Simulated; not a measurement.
# Li on the V site in Li₃VO₄: how the atoms around it move

Li on the V site in Li₃VO₄, a crystal with space group Pmn2₁: charge state −3, in a supercell of 64 atoms whose total spin moment was set to 1 μB. The atoms were relaxed with PBEsol.

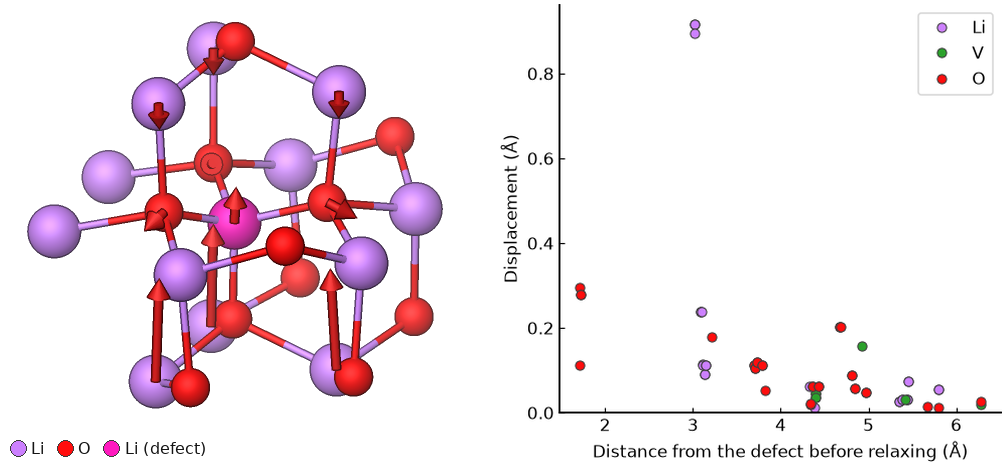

Left: the surroundings of the defect before relaxing, with arrows 2 times as long as the displacements. Right: how far each other atom moves.

The nearest neighbours of the Li atom are four O. Their distance from it grows from 1.71 to 1.96 Å on average. They don't all do so alike: afterwards they lie between 1.89 and 2.14 Å away. Li itself leaves the site's centre by 0.32 Å. The largest displacement of another atom is 0.92 Å; beyond 4.8 Å, half the shortest distance between a defect and its periodic image, no atom moves by more than 0.16 Å.

The run (relaxation of atoms, PBEsol, spin-polarised, Li25V7O32, 64 atoms, charge -3, k-mesh 1×1×1, cutoff 420 eV) took 3.4 min on 4 threads of Intel Xeon Platinum 8223CL at 3.00GHz (Skylake/Cascade Lake), shared host.
